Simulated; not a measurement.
## O_i (8-fold void) (−2) in a 56-atom cell of Na2WO4 (Fd-3m)

How does the lattice of Na2WO4 (Fd-3m) respond to O_i (8-fold void) at charge −2, and which states lie at the filling edge? The model is a cell of 56 host atoms with 1 O put in.

Program: an electronic-structure code. Level of theory: plane-wave PAW DFT, PBEsol and r2SCAN; relaxation and single points of a defect supercell at fixed charge in a uniform background. Results are calculated unless marked as measured.

**1. The starting structure**

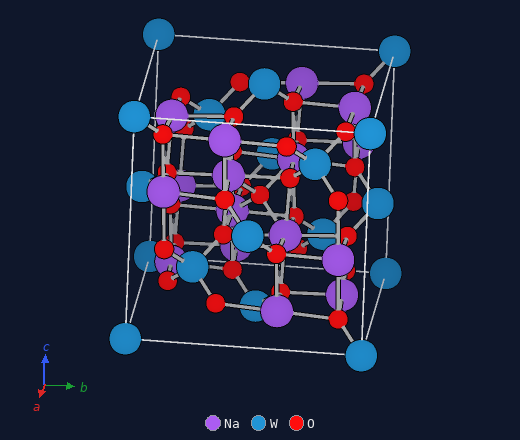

The cell as given, slightly off an axis (sodium purple, tungsten blue, oxygen red). Bonds to atoms that aren't drawn are left out. Some periodic images of atoms are drawn too.

The cell holds 57 atoms: 16 Na, 8 W and 33 O. Its edges and angles: a = 9.109 Å, b = 9.109 Å, c = 9.109 Å, α = 90.0°, β = 90.0°, γ = 90.0°. It derives from Na2WO4 (space group Fd-3m). Nearest the centre at fractional (0.250, 0.250, 0.250): O57 at 0.00 Å, Na1 at 1.97 Å, Na13 at 1.97 Å, Na5 at 1.97 Å, Na9 at 1.97 Å, O41 at 2.16 Å, O45 at 2.16 Å, O49 at 2.16 Å. The cell carries charge −2.

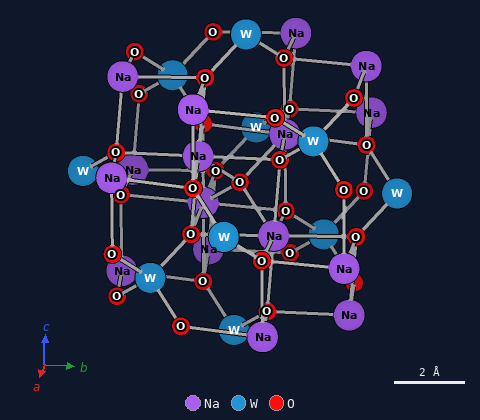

The atoms within 5 Å of the centre.

Screening for the image-charge correction: ε∞ = 2.87, ε0 = 6.09, from a response run on this crystal (DFPT, PBEsol) at that run's own cell.

The cell's shortest repeat is 9.1 Å.

**2. Relaxing the atoms, PBEsol**

Each atom starts 0.05 Å or so off its site in a random direction: a symmetric start keeps its symmetry, and would miss off-centre moves and Jahn–Teller distortions. Forces are taken at one point at (¼, ¼, ¼). The cell holds 2 electrons more than the neutral one, with a uniform background that keeps it neutral on the whole.

File qm2.relax/input.yaml:

```yaml
crystal:
  lattice:
    - [9.1091061, 0.0, 0.0]
    - [0.0, 9.1091061, 0.0]
    - [0.0, 0.0, 9.1091061]
  atoms:
    - { symbol: Na, position: [0.125, 0.375, 0.375] }
    - { symbol: Na, position: [0.125, 0.875, 0.875] }
    - { symbol: Na, position: [0.625, 0.375, 0.875] }
    - { symbol: Na, position: [0.625, 0.875, 0.375] }
    - { symbol: Na, position: [0.375, 0.125, 0.375] }
    - { symbol: Na, position: [0.375, 0.625, 0.875] }
    - { symbol: Na, position: [0.875, 0.125, 0.875] }
    - { symbol: Na, position: [0.875, 0.625, 0.375] }
    - { symbol: Na, position: [0.375, 0.375, 0.125] }
    - { symbol: Na, position: [0.375, 0.875, 0.625] }
    - { symbol: Na, position: [0.875, 0.375, 0.625] }
    - { symbol: Na, position: [0.875, 0.875, 0.125] }
    - { symbol: Na, position: [0.125, 0.125, 0.125] }
    - { symbol: Na, position: [0.125, 0.625, 0.625] }
    - { symbol: Na, position: [0.625, 0.125, 0.625] }
    - { symbol: Na, position: [0.625, 0.625, 0.125] }
    - { symbol: W, position: [0.25, 0.25, 0.75] }
    - { symbol: W, position: [0.25, 0.75, 0.25] }
    - { symbol: W, position: [0.75, 0.25, 0.25] }
    - { symbol: W, position: [0.75, 0.75, 0.75] }
    - { symbol: W, position: [0.0, 0.0, 0.5] }
    - { symbol: W, position: [0.0, 0.5, 0.0] }
    - { symbol: W, position: [0.5, 0.0, 0.0] }
    - { symbol: W, position: [0.5, 0.5, 0.5] }
    - { symbol: O, position: [0.36328797, 0.13671203, 0.63671203] }
    - { symbol: O, position: [0.36328797, 0.63671203, 0.13671203] }
    - { symbol: O, position: [0.86328797, 0.13671203, 0.13671203] }
    - { symbol: O, position: [0.86328797, 0.63671203, 0.63671203] }
    - { symbol: O, position: [0.13671203, 0.36328797, 0.63671203] }
    - { symbol: O, position: [0.13671203, 0.86328797, 0.13671203] }
    - { symbol: O, position: [0.63671203, 0.36328797, 0.13671203] }
    - { symbol: O, position: [0.63671203, 0.86328797, 0.63671203] }
    - { symbol: O, position: [0.13671203, 0.13671203, 0.86328797] }
    - { symbol: O, position: [0.13671203, 0.63671203, 0.36328797] }
    - { symbol: O, position: [0.63671203, 0.13671203, 0.36328797] }
    - { symbol: O, position: [0.63671203, 0.63671203, 0.86328797] }
    - { symbol: O, position: [0.36328797, 0.36328797, 0.86328797] }
    - { symbol: O, position: [0.36328797, 0.86328797, 0.36328797] }
    - { symbol: O, position: [0.86328797, 0.36328797, 0.36328797] }
    - { symbol: O, position: [0.86328797, 0.86328797, 0.86328797] }
    - { symbol: O, position: [0.38671203, 0.11328797, 0.11328797] }
    - { symbol: O, position: [0.38671203, 0.61328797, 0.61328797] }
    - { symbol: O, position: [0.88671203, 0.11328797, 0.61328797] }
    - { symbol: O, position: [0.88671203, 0.61328797, 0.11328797] }
    - { symbol: O, position: [0.11328797, 0.38671203, 0.11328797] }
    - { symbol: O, position: [0.11328797, 0.88671203, 0.61328797] }
    - { symbol: O, position: [0.61328797, 0.38671203, 0.61328797] }
    - { symbol: O, position: [0.61328797, 0.88671203, 0.11328797] }
    - { symbol: O, position: [0.11328797, 0.11328797, 0.38671203] }
    - { symbol: O, position: [0.11328797, 0.61328797, 0.88671203] }
    - { symbol: O, position: [0.61328797, 0.11328797, 0.88671203] }
    - { symbol: O, position: [0.61328797, 0.61328797, 0.38671203] }
    - { symbol: O, position: [0.38671203, 0.38671203, 0.38671203] }
    - { symbol: O, position: [0.38671203, 0.88671203, 0.88671203] }
    - { symbol: O, position: [0.88671203, 0.38671203, 0.88671203] }
    - { symbol: O, position: [0.88671203, 0.88671203, 0.38671203] }
  supercell: [1, 1, 1]
  defects: [{ interstitial: { symbol: O, position: [0.25, 0.25, 0.25] } }]
total_charge: -2
basis:
  ecutwfc: 420
  xc_grid: 2
hamiltonian:
  xc: pbesol
kpoints:
  mp_grid: { grid: [1, 1, 1], shift: [0.25, 0.25, 0.25] }
scf:
  occupations: { method: fixed }
  max_iter: 60
output:
  forces: true
  charged_corrections: { epsilon: 2.87, static_epsilon: 6.09 }
relax:
  f_tol: 0.02
  max_steps: 80
  random_displacement: { amplitude: 0.05, seed: 9807 }
checkpoint:
  write: "../qm2.relax.run"
  compress: false
  write_wavefunctions: true
  write_every: 100000
```

Run with:

```
$ dft run input.yaml --threads 4 --pin off --max-ram 7536MiB --backend cpu --events-out ev --progress --plain --runs-dir out
```

Numbers of over 12 decimals in the logs are rounded to 6 here.

Output:

```text
[... repeated set-up lines and file paths are left out, and long positions are rounded to six places ...]
Engine: dft, aarch64-unknown-linux-gnu
Pseudopotentials: kind: paw
Pseudopotential: Na, paw, valence charge 9, recommended cutoff 420 eV (normal), Na.paw
Pseudopotential: W, paw, valence charge 14, recommended cutoff 420 eV (normal), W.paw
Pseudopotential: O, paw, valence charge 6, recommended cutoff 420 eV (normal), O.paw
Functional definition: PBEsol
  exchange = pbesol_x
  correlation = pbesol_c
Crystal: 57 atoms, lattice volume = 755.835 Å³
Basis set: ecut = 420 eV, 14771 PW (Γ), exchange–correlation on 128×128×128 points (8 copies of the dense FFT grid, shifted against one another)
Bands: 285, of which v1, the nominal top of the filled ones, is band 228 counted from 1 (227 counted from 0)
Symmetry: 1 space group operations
k-points: 1
Non-local potential: Na, projectors of the file, l = 0: 3, l = 1: 2, l = 2: 1
Non-local potential: W, projectors of the file, l = 0: 3, l = 1: 2, l = 2: 2, l = 3: 1
Non-local potential: O, projectors of the file, l = 0: 2, l = 1: 2, l = 2: 1
PAW form: soft (Blöchl's): semilocal exchange-correlation on the pseudo side does not see the compensation charge
PAW frozen core: Na, regenerated for the run's functional, and the local potential with it (the file was generated under x = pbe(κ = 0.804, μ = 0.219515), c = pbe(β = 0.066725))
PAW frozen core: W, regenerated for the run's functional, and the local potential with it (the file was generated under x = pbe(κ = 0.804, μ = 0.219515), c = pbe(β = 0.066725))
PAW frozen core: O, regenerated for the run's functional, and the local potential with it (the file was generated under x = pbe(κ = 0.804, μ = 0.219515), c = pbe(β = 0.066725))
PAW one-centre angular grid: Na, 110 points (default); XC on 64 Gauss nodes
PAW one-centre angular grid: W, 590 points (default); XC on 64 Gauss nodes
PAW one-centre angular grid: O, 110 points (default); XC on 64 Gauss nodes
Initial density: superposition of atomic densities (neutral atoms scaled as one to the charged cell's electrons: chi_scale 0, normalization atom), corrected by the library's trained network
Initial wavefunctions: pseudopotential atomic-orbital guess
Functional: x = pbesol(κ = 0.804, μ = 0.123457), c = pbesol(β = 0.046)
SCF iter   1: F=—  HF=-124191.595924 eV  |F-HF|=—  |Δ(HF+E_count)|=         —  Δρ=3.12e-2  dr2=1.03e1  ethr=1.77e-3  ⟨swp⟩=5.0  Hψ=820  notcnv=0  defer=55
preconditioner: auto → Resta (q_TF=auto, 2.508 Å⁻¹)  ε∞=3.6  [insulator: Δε(μ)=2.738 eV  Ē_g=16.014 eV  n_scr=202 (ndim 8)  ℏωp=25.6 eV  f_vac=0.050  ε∞_Penn≈3.6]
SCF iter   2: F=—  HF=-124190.647533 eV  |F-HF|=—  |Δ(HF+E_count)|=   9.48e-1  Δρ=9.09e-2  dr2=1.48e2  ethr=1.77e-3  ⟨swp⟩=3.0  Hψ=416  notcnv=0  defer=52  recentre
SCF iter   3: F=—  HF=-124190.803100 eV  |F-HF|=—  |Δ(HF+E_count)|=   1.56e-1  Δρ=2.35e-2  dr2=7.59e0  ethr=1.77e-3  ⟨swp⟩=2.0  Hψ=421  notcnv=0  defer=47
SCF iter   4: F=—  HF=-124190.032074 eV  |F-HF|=—  |Δ(HF+E_count)|=   7.71e-1  Δρ=1.51e-2  dr2=4.13e0  ethr=1.66e-3  ⟨swp⟩=2.0  Hψ=307  notcnv=0  defer=40
SCF iter   5: F=—  HF=-124189.390867 eV  |F-HF|=—  |Δ(HF+E_count)|=   6.41e-1  Δρ=5.65e-3  dr2=7.88e-1  ethr=9.06e-4  ⟨swp⟩=2.0  Hψ=404  notcnv=0  defer=50
SCF iter   6: F=—  HF=-124189.313724 eV  |F-HF|=—  |Δ(HF+E_count)|=   7.71e-2  Δρ=7.66e-3  dr2=8.66e-1  ethr=1.73e-4  ⟨swp⟩=3.0  Hψ=408  notcnv=0  defer=55
SCF iter   7: F=—  HF=-124189.221616 eV  |F-HF|=—  |Δ(HF+E_count)|=   9.21e-2  Δρ=3.13e-3  dr2=2.04e-1  ethr=1.73e-4  ⟨swp⟩=2.0  Hψ=341  notcnv=0  defer=51
SCF iter   8: F=—  HF=-124189.206958 eV  |F-HF|=—  |Δ(HF+E_count)|=   1.47e-2  Δρ=2.29e-3  dr2=1.03e-1  ethr=4.47e-5  ⟨swp⟩=2.0  Hψ=306  notcnv=0  defer=52
SCF iter   9: F=—  HF=-124189.198925 eV  |F-HF|=—  |Δ(HF+E_count)|=   8.03e-3  Δρ=2.00e-3  dr2=8.36e-2  ethr=2.26e-5  ⟨swp⟩=2.0  Hψ=245  notcnv=0  defer=48
SCF iter  10: F=—  HF=-124189.190586 eV  |F-HF|=—  |Δ(HF+E_count)|=   8.34e-3  Δρ=1.95e-3  dr2=5.73e-2  ethr=1.83e-5  ⟨swp⟩=3.0  Hψ=346  notcnv=0  defer=55
SCF iter  11: F=—  HF=-124189.186317 eV  |F-HF|=—  |Δ(HF+E_count)|=   4.27e-3  Δρ=4.09e-4  dr2=1.90e-3  ethr=1.26e-5  ⟨swp⟩=2.0  Hψ=308  notcnv=0  defer=55
SCF iter  12: F=—  HF=-124189.192688 eV  |F-HF|=—  |Δ(HF+E_count)|=   6.37e-3  Δρ=2.14e-4  dr2=7.28e-4  ethr=4.17e-7  ⟨swp⟩=2.0  Hψ=362  notcnv=0  defer=52
SCF iter  13: F=—  HF=-124189.192622 eV  |F-HF|=—  |Δ(HF+E_count)|=   6.59e-5  Δρ=8.99e-5  dr2=1.09e-4  ethr=1.60e-7  ⟨swp⟩=2.0  Hψ=241  notcnv=0  defer=52
SCF iter  14: F=-124189.192602 eV  HF=-124189.192607 eV  |F-HF|=5.01e-6  |Δ(HF+E_count)|=   1.52e-5  Δρ=3.21e-5  dr2=8.83e-6  ethr=2.19e-9  ⟨swp⟩=3.0  Hψ=935  notcnv=0
SCF 1 converged in 14 iterations: F = -124189.192602 eV  dr2 = 8.83e-6
  greatest PAW one-centre occupation: 1.000 electrons in one spin orbital (limit 2), on the W atom at site 19 (counted from 0), in its partial waves of l = 0
relax step   1: F+E_penalty+E_count = -124189.19260185 eV  Δ(F+E_penalty+E_count) = +0.000e0 eV  max|allowed force component| = 4.772e0 eV/Å  Δτ_max = 0.0000 Å  (14 SCF iters, dr2 threshold 1.00e-5 eV, accepted)
[... the SCF cycles and remarks between the steps are left out from here to the last step ...]
relax step   2: F+E_penalty+E_count = -124192.39265129 eV  Δ(F+E_penalty+E_count) = -3.200e0 eV  max|allowed force component| = 1.330e0 eV/Å  Δτ_max = 0.1965 Å  (8 SCF iters, dr2 threshold 1.00e-4 eV, accepted)
relax step   3: F+E_penalty+E_count = -124193.09133364 eV  Δ(F+E_penalty+E_count) = -6.987e-1 eV  max|allowed force component| = 2.418e-1 eV/Å  Δτ_max = 0.1260 Å  (8 SCF iters, dr2 threshold 1.00e-4 eV, accepted)
relax step   4: F+E_penalty+E_count = -124193.18218578 eV  Δ(F+E_penalty+E_count) = -9.085e-2 eV  max|allowed force component| = 1.149e-1 eV/Å  Δτ_max = 0.0825 Å  (8 SCF iters, dr2 threshold 3.65e-6 eV, accepted)
relax step   5: F+E_penalty+E_count = -124193.18469294 eV  Δ(F+E_penalty+E_count) = -2.507e-3 eV  max|allowed force component| = 2.416e-2 eV/Å  Δτ_max = 0.0076 Å  (7 SCF iters, dr2 threshold 8.26e-7 eV, accepted)
SCF iter   1: F=—  HF=-124193.183255 eV  |F-HF|=—  |Δ(HF+E_count)|=         —  Δρ=2.76e-4  dr2=4.37e-4  ethr=7.34e-7  ⟨swp⟩=4.0  Hψ=520  notcnv=0  defer=54
SCF iter   2: F=—  HF=-124193.183160 eV  |F-HF|=—  |Δ(HF+E_count)|=   9.54e-5  Δρ=1.65e-4  dr2=1.36e-4  ethr=9.59e-8  ⟨swp⟩=3.0  Hψ=484  notcnv=0  defer=49
SCF iter   3: F=—  HF=-124193.183138 eV  |F-HF|=—  |Δ(HF+E_count)|=   2.16e-5  Δρ=1.11e-4  dr2=1.14e-4  ethr=2.98e-8  ⟨swp⟩=2.0  Hψ=350  notcnv=0  defer=49
SCF iter   4: F=—  HF=-124193.183133 eV  |F-HF|=—  |Δ(HF+E_count)|=   4.94e-6  Δρ=6.77e-5  dr2=4.98e-5  ethr=2.51e-8  ⟨swp⟩=2.0  Hψ=336  notcnv=0  defer=49
SCF iter   5: F=—  HF=-124193.184951 eV  |F-HF|=—  |Δ(HF+E_count)|=   1.82e-3  Δρ=2.01e-5  dr2=1.79e-6  ethr=1.09e-8  ⟨swp⟩=2.0  Hψ=456  notcnv=0  defer=49
SCF iter   6: F=—  HF=-124193.184952 eV  |F-HF|=—  |Δ(HF+E_count)|=   1.14e-6  Δρ=8.90e-6  dr2=3.96e-7  ethr=3.91e-10  ⟨swp⟩=2.0  Hψ=441  notcnv=0  defer=49
SCF iter   7: F=—  HF=-124193.184953 eV  |F-HF|=—  |Δ(HF+E_count)|=   4.60e-7  Δρ=7.11e-6  dr2=4.03e-7  ethr=2.19e-11  ⟨swp⟩=5.0  Hψ=892  notcnv=0
SCF iter   8: F=-124193.184953 eV  HF=-124193.184953 eV  |F-HF|=6.69e-10  |Δ(HF+E_count)|=   7.23e-8  Δρ=1.31e-6  dr2=1.13e-8  ethr=2.19e-11  ⟨swp⟩=3.0  Hψ=932  notcnv=0
SCF 6 converged in 8 iterations: F = -124193.184953 eV  dr2 = 1.13e-8
relax step   6: F+E_penalty+E_count = -124193.18495271 eV  Δ(F+E_penalty+E_count) = -2.598e-4 eV  max|allowed force component| = 1.311e-2 eV/Å  Δτ_max = 0.0028 Å  (8 SCF iters, accepted)
NSCF: frozen V_eff on 1 k-points
the band table was solved once a step of the walk had ended and its energy, with any forces and stress, was formed, with the checks that follow a solve (1125 applications of the Hamiltonian). They found nothing against the state; [...]
SCF converged after 8 iterations
Free energy (F): -124193.184953 eV
Harris-Foulkes:  -124193.184953 eV  (|F-HF|=6.69e-10)
Internal energy: -124193.184953 eV  (E = F + TS)
E sigma→0 (E₀):  -124193.184953 eV
Fermi energy:    8.401947 eV
--- Per-component energies (eV) ---
  E_band       = -5739.719671
  E_kinetic    = 11308.787554
  E_local      = -40500.578422  (includes V_loc(G=0)·N_el)
  E_nonlocal   = 3479.785191
  E_hartree    = 14285.523642
  E_xc         = -5144.314974
  E_vxc        = -5791.076336  (∫ρ·V_xc dr)
  E_paw        = -76566.672565  (= ΣΔE_a)
  E_vpaw       = -2807.765259  (= ΣTr[D̂ρ^β])
  E_aug_tail   = 0.080960  (compensation charges beyond the density's cutoff)
  E_ewald      = -31059.610278
  E_core_change = 3.813939  (= ΣΔE_core)
  E_smearing   = -0.000000  (= −TS)
  E_closure    = 0.000000  (closes the sum)
  E_deformation_potential = -28.737320  (in the stress; not in F)
  Σ components = -124193.184953   (vs F -124193.184953, Δ=0.00e0)
--- Forces (eV/Å), atoms counted from 1 ---
  atom   1  Na    -0.00099082    -0.00213519    -0.00119992
  atom   2  Na     0.00057222     0.00109265     0.00345767
  [... 2 atoms left out ...]
  atom   5  Na    -0.00125343    -0.00037762     0.00028478
  [... 3 atoms left out ...]
  atom   9  Na    -0.00419305     0.00165960    -0.00271266
  [... 3 atoms left out ...]
  atom  13  Na    -0.00394165     0.00127645     0.00220695
  [... 11 atoms left out ...]
  atom  25  O     -0.00152326     0.00089762     0.00139950
  [... 15 atoms left out ...]
  atom  41  O      0.00137722    -0.00168730    -0.00206002
  [... 3 atoms left out ...]
  atom  45  O     -0.00138891    -0.00201983     0.00147513
  [... 3 atoms left out ...]
  atom  49  O      0.00405179     0.00384395    -0.00446396
  [... 3 atoms left out ...]
  atom  53  O     -0.00151046     0.00230974     0.00181385
  [... 3 atoms left out ...]
  atom  57  O      0.01311130    -0.00042772    -0.00064354
  max |Σ_I F_I| component: 1.61e-4 eV/Å
--- Charged-cell corrections in eV (Makov–Payne, q = -2.000 e, ε = 6.090) ---
  F (periodic)     = -124193.184953  (uncorrected; the corrections below are reported, never added to it)
  E_corr1          = +1.472969  (monopole, q²α_M/2εL)
  F Makov-Payne    = -124191.711984  (F + E_corr1; no measured alignment; for a localised charge, not one spread in a band: unchecked)
  no potential alignment in this run, which stands beside a crystal: run the host's input off dft write-host-input, and read the two finished runs by dft place-levels (neither reads a slab, a wire or a sheet, whose cell leaves a vacuum)
--- Band table (eV) ---
  k-point 0: bands = ["-68.7303", "-68.7301", "-68.7301", "-68.6247", [... 277 left out ...] "14.6226", "14.7308", "14.8467", "14.8488"]
--- Relaxed structure (6 steps of the walk, 6 accepted, 0 SCFs on fresh bases) ---
  F+E_penalty+E_count = -124193.18495271 eV   max|allowed force component| = 1.311e-2 eV/Å
  atoms:
    - { symbol: Na, position: [0.121516, 0.379472, 0.378441] }
    - { symbol: Na, position: [0.130985, 0.877988, 0.876774] }
    [... 2 atoms left out ...]
    - { symbol: Na, position: [0.378031, 0.123015, 0.377787] }
    [... 3 atoms left out ...]
    - { symbol: Na, position: [0.378208, 0.378602, 0.122270] }
    [... 3 atoms left out ...]
    - { symbol: Na, position: [0.123030, 0.123313, 0.122272] }
    [... 11 atoms left out ...]
    - { symbol: O, position: [0.363861, 0.136641, 0.638682] }
    [... 15 atoms left out ...]
    - { symbol: O, position: [0.408578, 0.091366, 0.090671] }
    [... 3 atoms left out ...]
    - { symbol: O, position: [0.091334, 0.410136, 0.089681] }
    [... 3 atoms left out ...]
    - { symbol: O, position: [0.090401, 0.091090, 0.408896] }
    [... 3 atoms left out ...]
    - { symbol: O, position: [0.410426, 0.409642, 0.408869] }
    [... 3 atoms left out ...]
    - { symbol: O, position: [0.249823, 0.251896, 0.251055] }
```

Run time: 62 s. Hardware: 4 threads of Arm Neoverse V2, shared host; peak memory 1.5 GiB; 3.8 min of CPU time.

Step by step:

```
step  energy less that of the first step (eV)  largest force component (eV/Å)
   1                                   0.0000                          4.7719
   2                                  -3.2000                          1.3302
   3                                  -3.8987                          0.2418
   4                                  -3.9896                          0.1149
   5                                  -3.9921                          0.0242
   6                                  -3.9924                          0.0131
```

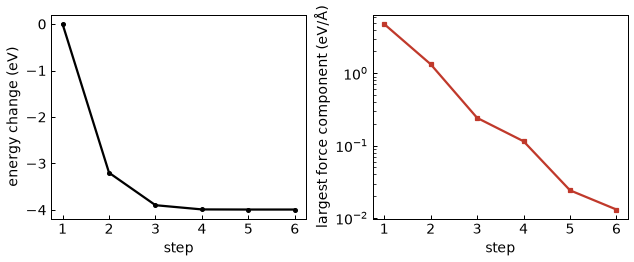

Energy and largest force along the relaxation.

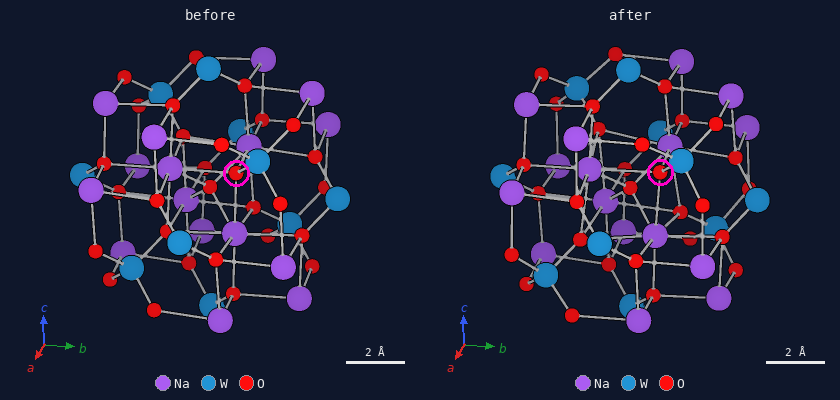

Before and after: the atoms that start within 5 Å of the centre. O53, which moves most, is ringed if it is among them.

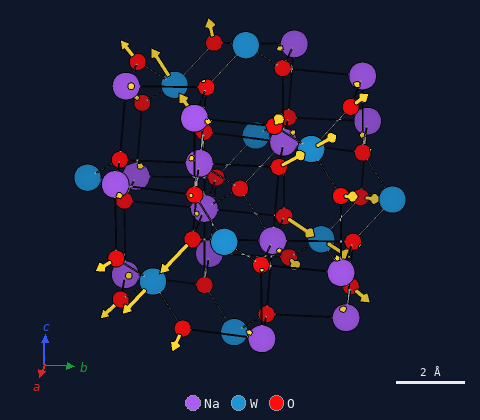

Displacements in the relaxation from the typed sites near the centre, exaggerated, the mean shift taken out; the longest in the cell stands for 0.36 Å.

The atoms that moved most (Å, from the sites as typed, ahead of the random displacement, the mean shift of all atoms taken out):

```
atom      dx      dy      dz  length
 O53   0.217   0.202   0.203   0.359
 O49  -0.208  -0.209   0.204   0.358
 O45  -0.199   0.206  -0.213   0.358
 O41   0.200  -0.207  -0.204   0.353
 W24   0.179   0.175   0.175   0.305
 W21  -0.175  -0.176   0.174   0.303
 W22  -0.173   0.174  -0.177   0.302
 W23   0.171  -0.173  -0.173   0.298
```

The largest force component ends at 0.0131 eV/Å, within the tolerance of 0.02 eV/Å. The energy fell by 3.99 eV, counted from the randomly displaced start.

Neighbours of O57 at the end:

```
atom  distance (Å)
 Na1         2.016
 Na5         2.019
 Na9         2.019
Na13         2.020
 O53         2.504
 O49         2.514
 O45         2.515
 O41         2.523
```

(Continued in part 2 of 2.)

[Logs are printed without paths, hosts, clocks, repeated set-up lines and the standing remarks that a program may print on its own settings, such as how far it seeks lower states.]

[Hosts, paths, dates, database ids (printed as entryN), source tags and the programs' standing remarks are cut or masked in the printed files.]

[A defect's name tells the site on which it was built; relaxed atoms can leave that site.]

[For some hosts the program warned that the k-mesh of the response run may be too coarse for force constants and the static dielectric constant; such warnings are not shown here.]
